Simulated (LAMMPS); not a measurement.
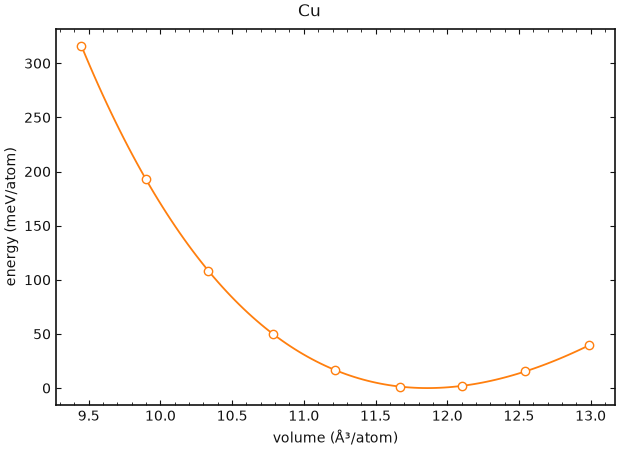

Plotted: energy against volume for Cu, space group Fm-3m (No. 225).

The given structure:
```
Cu
1.0
     0.00000    1.80750    1.80750
     1.80750    0.00000    1.80750
     1.80750    1.80750    0.00000
Cu
1
Direct
  0.00000 0.00000 0.00000
```

Computed with LAMMPS 22 Jul 2025 update 4: interatomic potential or force field; energies at scaled volumes of the given cell, shape and fractions fixed unless a setting frees them, counted from the fit's minimum, third-order Birch-Murnaghan fit.

| setting | value |
| --- | --- |
| method | MEAM |
| potentials | library.meam |

From this curve and the settings, what does the calculation give for the pressure at the same points?

The pressure falls from 51.21 GPa at volume 9.45 Å³/atom to −10.31 GPa at 12.99 Å³/atom, and changes sign near 11.87 Å³/atom.

```
volume (Å³/atom)  pressure (GPa)
            9.45           51.21
            9.90           36.98
           10.33           25.69
           10.78           16.22
           11.22            8.67
           11.67            2.33
           12.11           -2.72
           12.54           -6.85
           12.99          -10.31
```

Timing: the LAMMPS run behind this took 0.12 s on one thread of Arm Neoverse V1. Launch command: `lmp -in in.lammps -log none -nocite`. The host was shared with other jobs.
